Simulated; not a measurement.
# Atoms in ScAs

ScAs, cubic, space group Fm3̄m (No. 225); a = 5.484 Å. This is the relaxed structure, by PBE.

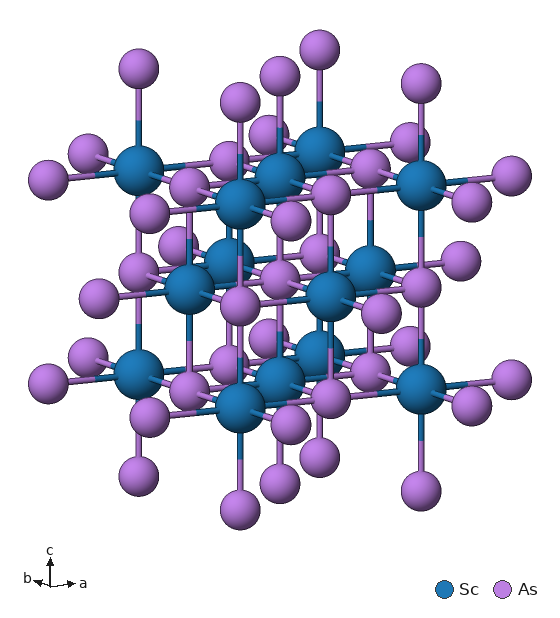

Atoms beyond the cell are drawn where they complete the neighbours of those inside.

## Exercises

1. By how many As atoms is Sc surrounded, and in which shape?
2. And seen from As: to which atoms is it bound?
3. Which formula do these two numbers give?

## Answers

1. Six As, at the corners of a regular octahedron, 2.74 Å away.
2. To six Sc.
3. Each Sc has 6 bonds to As and each As has 6 to Sc, so there is 6/6 = 1 As for each Sc: ScAs.

Measured cost: 6.5 s on 4 threads of Arm Neoverse N1, shared host (cell relaxation, PBE, ScAs, 2 atoms, k-mesh 12×12×12, cutoff 420 eV).
